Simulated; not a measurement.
# Charge states of V_P in GaP

A P vacancy (V_P) in GaP (F4̄3m), in a supercell of 54 atoms. The total energies were computed with r²SCAN. Formation energies are given under Ga-rich conditions. The solid line is the lowest formation energy, dotted lines continue each charge state, and the slope is the charge.

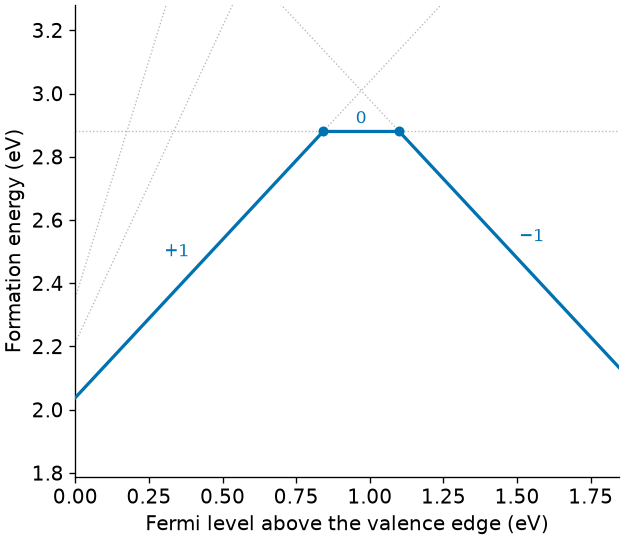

From the valence edge to the conduction edge the lowest charge state goes +1 → 0 → −1. The transition levels are ε(+1/0) = 0.84 eV and ε(0/−1) = 1.10 eV, counted from the valence edge. ε(+3/+1) lies less than 0.2 eV outside the gap, too little to rule it out inside.

| charge state | formation energy at the valence edge (eV) | at the conduction edge (eV) |
| --- | --- | --- |
| +3 | 2.35 | 7.89 |
| +2 | 2.21 | 5.90 |
| +1 | 2.04 | 3.88 |
| 0 | 2.88 | 2.88 |
| −1 | 3.98 | 2.13 |

Charge states from +3 to −1 were run. The corrections for finite cell size reach 0.65 eV. The gap is 1.85 eV in r²SCAN, as a rule still less than the measured one. Each limit is set by that element alone; where another compound of these elements is stable, the true range is narrower.

Measured cost of this study's runs, whether or not they are used above, all on 4 threads of Arm Neoverse V2, shared host:

| run | level | formula | atoms | charge | k-mesh | cutoff | runs | wall time |
| --- | --- | --- | --- | --- | --- | --- | --- | --- |
| relaxation of atoms | r2SCAN | Ga27P26 | 53 | -1 to +3 | 2×2×2 | 500 eV | 3 | 8.6 to 9.1 min each |
| relaxation of atoms | r2SCAN, spin-polarised | Ga27P26 | 53 | -1 to +3 | 2×2×2 | 500 eV | 4 | 18 to 30 min each |
| relaxation of atoms | r2SCAN | GaP | 2 | 0 | 6×6×6 | 500 eV | 1 | 2 s |
| SCF, from a saved state | r2SCAN | Ga27P26 | 53 | -1 to +3 | 2×2×2 | 500 eV | 3 | 66 to 77 s each |
| SCF, from a saved state | r2SCAN, spin-polarised | Ga27P26 | 53 | 0 | 2×2×2 | 500 eV | 6 | 5.1 to 6.2 min each |
| SCF and fields at the nuclei, from a saved state | r2SCAN, spin-polarised | Ga27P26 | 53 | -1 to +3 | 2×2×2 | 500 eV | 4 | 2.4 to 2.9 min each |
| SCF and bands | r2SCAN | GaP | 2 | 0 | 6×6×6 | 500 eV | 1 | 3 s |
| place-levels (post-processing) | r2SCAN | Ga27P26 | 53 | 0 | – | – | 1 | 0.68 s |

Each time is that of one step. Some steps read the files of earlier runs, which need not all be listed here.
